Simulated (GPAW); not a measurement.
The F K edge of atom 3 in TlF (P4/nmm), with 1 Tl at 2.43 Å and 4 Tl at 2.76 Å (5-fold, site symmetry 4mm), was computed in 2 ways: full core hole (charged cell) and no core hole. Program and functional: GPAW, LDA, without spin-orbit coupling, Gaussian full width 0.9 eV up to 4 eV, rising linearly to 3.5 eV at 25 eV; cells of 4 and 16 atoms (the run without a hole in the smaller).

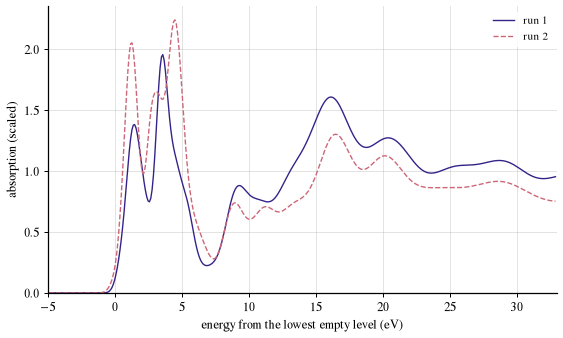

Each run is counted from its own lowest empty level or Fermi level and scaled to a mean of 1 over its first 20 eV.

Which run is which?

Run 1: full core hole (charged cell) (area from −2 to 6 eV 6.2, main maxima 1.5 eV (1.38), 3.6 eV (1.96), 16.1 eV (1.61) and 20.4 eV (1.27)). Run 2: no core hole (area from −2 to 6 eV 8.7, main maxima 1.3 eV (2.05), 3.1 eV (1.65), 4.5 eV (2.24) and 16.5 eV (1.30)). With each curve scaled to its own mean, the area from −2 to 6 eV with the hole is 6.2 against 8.7, and the centre of weight from −1 to 20 eV moves by +1.5 eV (first and strongest maxima below 20 eV: 1.3 eV (2.05), 3.1 eV (1.65) and 4.5 eV (2.24) without the hole, 1.5 eV (1.38), 3.6 eV (1.96) and 16.1 eV (1.61) with it): the weight at the onset falls, probably as the absorber's own filled states drop away from the neighbours' empty ones and mix less with them.

What the underlying runs cost (GPAW, LDA, TlF, cutoff 500 eV), all on 4 MPI ranks of Arm Neoverse V2, shared host:

| run | atoms | k-mesh | spectrum's k-mesh | empty bands | core hole | wall time |
| --- | --- | --- | --- | --- | --- | --- |
| SCF | 4 | 7×7×4 | – | – | – | 8.6 s |
| core-level spectrum | 4 | 7×7×4 | 5×5×3 | 55 | – | 18 s |
| core-level spectrum | 16 | 3×3×3 | 3×3×3 | 211 | FCH | 5.9 min |

[Hosts, paths, dates, database ids (printed as entryN), source tags and the programs' standing remarks are cut or masked in the printed files.]

[Lists of maxima count a maximum above −3 eV only where it reaches 4 % of the highest in the window and stands out from its surroundings by 2 % of it (1.5 % where it reaches 55 %); shoulders and weaker maxima are passed over, and of the rest the first, up to two pre-edge ones and the few strongest are named.]
